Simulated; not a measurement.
# C₂H₅FOSi: one molecule under many settings, part 2 of 2

Gaussian basis; the settings change from run to run. Earlier steps stand in the parts before.

## 7. wB97M-V/def2-TZVP

Set apart from the defaults: a point charge of 2.00 e beside it.

in.yaml reads:

```yaml
crystal:
  periodic: [false, false, false]
  atoms:
    - {symbol: C, position_ang: [-1.098109, 0.447293, 1.114105]}
    - {symbol: C, position_ang: [-0.628326, 0.706164, -0.104103]}
    - {symbol: Si, position_ang: [0.596838, -0.388377, -0.952306]}
    - {symbol: O, position_ang: [1.350765, -1.383599, 0.099428]}
    - {symbol: F, position_ang: [1.651084, 0.570459, -1.679103]}
    - {symbol: H, position_ang: [-0.777672, -0.426697, 1.675041]}
    - {symbol: H, position_ang: [-1.825173, 1.088156, 1.604871]}
    - {symbol: H, position_ang: [-0.994494, 1.591941, -0.621161]}
    - {symbol: H, position_ang: [0.016060, -1.263684, -1.989099]}
    - {symbol: H, position_ang: [1.792224, -0.992754, 0.855326]}
basis:
  gaussian: {orbitals: def2-TZVP, point_charges: [{charge: 2.00, position_ang: [6.317, -0.236, 0.669]}]}
hamiltonian: {xc: {name: wB97M-V}}
output: {forces: true}
```

Started as:

```sh
dft run in.yaml --threads 4 --pin off --events-out ev --progress --plain --max-ram 10444MiB
```

Output, shortened:

```text
Functional definition: wB97M-V
  name "wB97M-V"
  cite "Mardirossian & Head-Gordon, J. Chem. Phys. 144, 214110 (2016) doi:10.1063/1.4952647"
  cite "Becke, J. Chem. Phys. 107, 8554 (1997) doi:10.1063/1.475007"
  cite "Vydrov & Van Voorhis, J. Chem. Phys. 133, 244103 (2010) doi:10.1063/1.3521275"
  # Of w^i u^j: cxij and so on, Table III.
[...]
  gx(w, u) = 1 - cx + cx01*u + cx10*w
  gss(w, u) = css00 + css04*u^4 + css10*w + css20*w^2 + css43*w^4*u^3
  gos(w, u) = cos00 + cos10*w + (cos20 + cos21*u)*w^2 + (cos60 + cos61*u)*w^6
[...]
      + integral(e_c_pw_mod_opposite_spin*gos(b97_w_opposite, b97_u_opposite)) + vv10(b, c)
1139 factors; their error is unknown
289 factors; integrals over basis functions are off by at most 1.1e-5 eV
[...]
Atom 0 at    -1.098109     0.447293     1.114105 Å, force     0.035061     0.009846     0.098267 eV/Å
Atom 1 at    -0.628326     0.706164    -0.104103 Å, force     0.282237     0.025068    -0.041868 eV/Å
Atom 2 at     0.596838    -0.388377    -0.952306 Å, force    -1.700727     0.092340    -0.473754 eV/Å
Atom 3 at     1.350765    -1.383599     0.099428 Å, force     0.954331    -0.280753     0.273765 eV/Å
Atom 4 at     1.651084     0.570459    -1.679103 Å, force     0.696690     0.170741    -0.003180 eV/Å
Atom 5 at    -0.777672    -0.426697     1.675041 Å, force    -0.054904     0.019028    -0.017419 eV/Å
Atom 6 at    -1.825173     1.088156     1.604871 Å, force     0.032916    -0.079576    -0.063558 eV/Å
Atom 7 at    -0.994494     1.591941    -0.621161 Å, force     0.007309    -0.081268     0.008380 eV/Å
Atom 8 at     0.016060    -1.263684    -1.989099 Å, force     0.237638     0.091580     0.171509 eV/Å
Atom 9 at     1.792224    -0.992754     0.855326 Å, force    -0.447991     0.038557     0.176831 eV/Å
Dipole moment:    -0.530607     0.167653     0.375737 e Å
```

Run time: 6.5 s. Hardware: 4 threads of Intel Xeon at 2.80GHz, shared host; peak memory 0.59 GiB.

Largest force 1.768 eV/Å, dipole 3.23 D.

## 8. wB97X/ANO-RCC-VTZP

This run has charge +1, multiplicity 2.

in.yaml: that of step 7 with these lines changed.

```diff
@@ -14,4 +14,5 @@
 basis:
-  gaussian: {orbitals: def2-TZVP, point_charges: [{charge: 2.00, position_ang: [6.317, -0.236, 0.669]}]}
-hamiltonian: {xc: {name: wB97M-V}}
-output: {forces: true}
+  gaussian: {orbitals: ANO-RCC-VTZP}
+total_charge: 1
+magnetization: {spin_polarized: true, initial_magnetization: 1}
+hamiltonian: {xc: {name: wB97X}}
```

Launched as before.

Output, shortened:

```text
Functional definition: wB97X
  name "wB97X"
  cite "Chai & Head-Gordon, J. Chem. Phys. 128, 084106 (2008) doi:10.1063/1.2834918"
  cite "Becke, J. Chem. Phys. 107, 8554 (1997) doi:10.1063/1.475007"
[...]
  # The coefficients of nought are those of the uniform gas.
[...]
      + exact_x_lr(omega)
[...]
      + integral(e_c_pw_opposite_spin*poly(b97_u_opposite, 1, cos1, cos2, cos3, cos4))
1488 factors; their error is unknown
408 factors; integrals over basis functions are off by at most 8.4e-6 eV
[...]
mean field -14812.02204522 eV, -544.3317702128 hartree, gradient 1.9e-5 eV, S^2 0.753718; 2 other end points of the search recorded, 0 dependent functions left out
reference -14812.02199929 eV, -544.3317685246 hartree; 24, 23 occupied and 200, 201 virtual orbitals, 1488 factors
Total energy: -14812.02199929 eV, -544.3317685246 hartree
Relativity: scalar
```

Run time: 42 s. Hardware: 4 threads of Intel Xeon at 2.80GHz, shared host; peak memory 1.4 GiB.

⟨S²⟩ 0.754.

## 9. CCSD(T)/6-31++G**

Set apart from the defaults: charge -1, multiplicity 2, a grid of angular degree 11, correlated electrons set to outside_noble_gas, the search for lower states set to light.

in.yaml: that of step 8 with these lines changed.

```diff
@@ -14,5 +14,7 @@
 basis:
-  gaussian: {orbitals: ANO-RCC-VTZP}
-total_charge: 1
+  gaussian: {orbitals: "6-31++G**", final_grid: {core_spheres: 5, valence_spheres: 4, degree: 11}}
+total_charge: -1
 magnetization: {spin_polarized: true, initial_magnetization: 1}
-hamiltonian: {xc: {name: wB97X}}
+hamiltonian: {xc: {name: HF}}
+correlation: {method: ccsd_t, electrons: outside_noble_gas}
+scf: {lower_state_search: light}
```

Same command.

Output, shortened:

```text
Functional definition: HF
  name "HF"
  cite "Fock, Z. Phys. 61, 126 (1930) doi:10.1007/BF01340294"
  parent pbe
[...]
1129 factors; integrals over basis functions are off by at most 7.7e-4 eV
[...]
mean field -14747.05366977 eV, -541.9442264521 hartree, gradient 2.6e-6 eV, S^2 0.754255; 16 other end points of the search recorded, 0 dependent functions left out
determinant -14747.05366977 eV, -541.9442264521 hartree, with singles and doubles -14767.92240459 eV, -542.7111383115 hartree
determinant -14746.66874634 eV, -541.9300807768 hartree, with singles and doubles -14767.54860733 eV, -542.6974015154 hartree
determinant -14746.40128764 eV, -541.9202518511 hartree, with singles and doubles -14767.27629340 eV, -542.6873941631 hartree
determinant -14746.21652283 eV, -541.9134618696 hartree, with singles and doubles -14767.27016885 eV, -542.6871690899 hartree
determinant -14745.94195331 eV, -541.9033716256 hartree, with singles and doubles -14766.80091369 eV, -542.6699242809 hartree
determinant -14745.36860614 eV, -541.8823015058 hartree, with singles and doubles -14766.15980495 eV, -542.6463639691 hartree
determinant -14747.05366977 eV, -541.9442264521 hartree, with singles and doubles -14767.93029169 eV, -542.7114281567 hartree
determinant -14746.66874634 eV, -541.9300807768 hartree, with singles and doubles -14767.54981439 eV, -542.6974458742 hartree
9 core orbitals not correlated: weight in the atoms' cores, before any rotation towards them, 1.000 or more for the frozen orbitals, at most 0.000 for the correlated occupied ones
reference -14747.05366977 eV, -541.9442264521 hartree; 16, 15 occupied and 104, 105 virtual orbitals, 1129 factors
second order -19.89150651 eV of doubles, -0.00000000 eV of singles
cycle   1  -20.19214353 eV  change   -4.3e-1 eV  update   1.1e-1
[...]
cycle  18  -20.87661920 eV  change   -2.2e-5 eV  update   3.4e-5
perturbative correction -0.62158278 eV, -0.0228427459 hartree
WARN: these amplitudes may be one of several solutions (largest doubles amplitude 0.03, level shift 0.29 eV)
Total energy: -14768.55187175 eV, -542.7342708030 hartree
```

It took 4.2 min on 4 threads of Intel Xeon at 2.80GHz, shared host; peak memory 2.1 GiB.

⟨S²⟩ 0.754, T1 0.027. The log holds a warning on this run.

## 10. SVWN5/def2-TZVP

Options: charge +1, multiplicity 2.

in.yaml: that of step 9 with these lines changed.

```diff
@@ -14,7 +14,6 @@
 basis:
-  gaussian: {orbitals: "6-31++G**", final_grid: {core_spheres: 5, valence_spheres: 4, degree: 11}}
-total_charge: -1
+  gaussian: {orbitals: def2-TZVP}
+total_charge: 1
 magnetization: {spin_polarized: true, initial_magnetization: 1}
-hamiltonian: {xc: {name: HF}}
-correlation: {method: ccsd_t, electrons: outside_noble_gas}
-scf: {lower_state_search: light}
+hamiltonian: {xc: {name: SVWN5}}
+output: {forces: true}
```

The command is unchanged.

Output, shortened:

```text
Functional definition: SVWN5
  name "SVWN5"
  cite "Dirac, Proc. Camb. Phil. Soc. 26, 376 (1930) doi:10.1017/S0305004100016108"
  cite "Slater, Phys. Rev. 81, 385 (1951) doi:10.1103/PhysRev.81.385"
  cite "Vosko, Wilk & Nusair, Can. J. Phys. 58, 1200 (1980) doi:10.1139/p80-159"
[...]
1139 factors; their error is unknown
[...]
mean field -14709.00982289 eV, -540.5461408663 hartree, gradient 6.4e-6 eV, S^2 0.751457; 6 other end points of the search recorded, 0 dependent functions left out
[...]
reference -14709.00985886 eV, -540.5461421881 hartree; 24, 23 occupied and 167, 168 virtual orbitals, 1139 factors
Total energy: -14709.00985886 eV, -540.5461421881 hartree
Atom 0 at    -1.098109     0.447293     1.114105 Å, force     0.402765    -0.630448    -0.478227 eV/Å
Atom 1 at    -0.628326     0.706164    -0.104103 Å, force    -0.800619     0.278531     1.068966 eV/Å
Atom 2 at     0.596838    -0.388377    -0.952306 Å, force     3.189189     0.596623     0.223192 eV/Å
Atom 3 at     1.350765    -1.383599     0.099428 Å, force    -1.502315     0.276400    -0.928019 eV/Å
Atom 4 at     1.651084     0.570459    -1.679103 Å, force    -0.839293    -0.537691     0.299102 eV/Å
Atom 5 at    -0.777672    -0.426697     1.675041 Å, force    -0.409508    -0.622072     0.195343 eV/Å
Atom 6 at    -1.825173     1.088156     1.604871 Å, force     0.068183     0.803928     0.491941 eV/Å
Atom 7 at    -0.994494     1.591941    -0.621161 Å, force    -0.358476     0.009427    -1.077487 eV/Å
Atom 8 at     0.016060    -1.263684    -1.989099 Å, force    -0.674113    -0.301598    -0.515647 eV/Å
Atom 9 at     1.792224    -0.992754     0.855326 Å, force     0.924187     0.126900     0.720835 eV/Å
Dipole moment:    -0.750734     0.156431     0.609130 e Å
```

It took 5.5 s on 4 threads of Intel Xeon at 2.80GHz, shared host; peak memory 0.5 GiB.

Largest force 3.252 eV/Å, ⟨S²⟩ 0.751.

## 11. The runs in one table

| level | charge | multiplicity | geometry | functions | energy (eV) | time |
| --- | --- | --- | --- | --- | --- | --- |
| B97/def2-TZVP | 0 | 1 | relaxed | 191 | -14799.500 | 4.8 s |
| PBE/STO-3G | 0 | 1 | shaken | 34 | -14594.766 | 0.5 s |
| B97/aug-cc-pVTZ | 0 | 3 | relaxed | 349 | -14794.903 | 1.9 min |
| BCCD(T)/6-31G | 1 | 2 | shaken | 59 | -14745.000 | 34 s |
| revPBE/aug-cc-pVDZ | 0 | 1 | shaken | 164 | -14790.867 | 1.9 s |
| wB97M-V/def2-TZVP | 0 | 1 | relaxed, point charge | 191 | -14800.250 | 6.5 s |
| wB97X/ANO-RCC-VTZP | 1 | 2 | relaxed | 224 | -14812.022 | 42 s |
| CCSD(T)/6-31++G** | -1 | 2 | relaxed | 129 | -14768.552 | 4.2 min |
| SVWN5/def2-TZVP | 1 | 2 | relaxed | 191 | -14709.010 | 5.5 s |

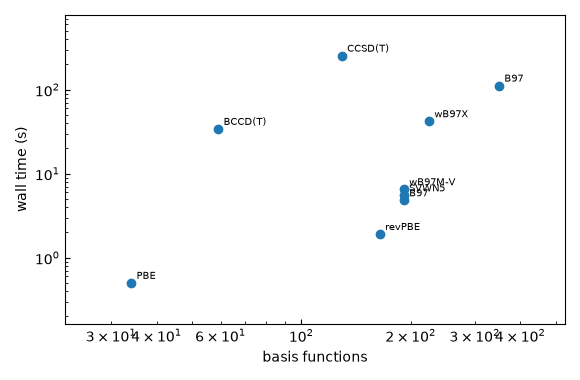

Wall time against the number of basis functions (shared host).

## 12. Results

What follows sums up all 2 parts.

```
quantity                       value
    runs                           9
quickest           PBE/STO-3G, 0.5 s
 slowest  CCSD(T)/6-31++G**, 4.2 min
```

In words: The runs differ in state or geometry as well as level, so their energies can't be set against each other. Run time spans a factor of 506, from PBE/STO-3G to CCSD(T)/6-31++G**. The jobs differ in tasks and options as well as level. At the PBE0-D4/def2-TZVP geometry and in the same state, runs without warnings or point charges leave forces up to 0.30 eV/Å (B97/def2-TZVP), against 35.0 eV/Å where the atoms were moved.
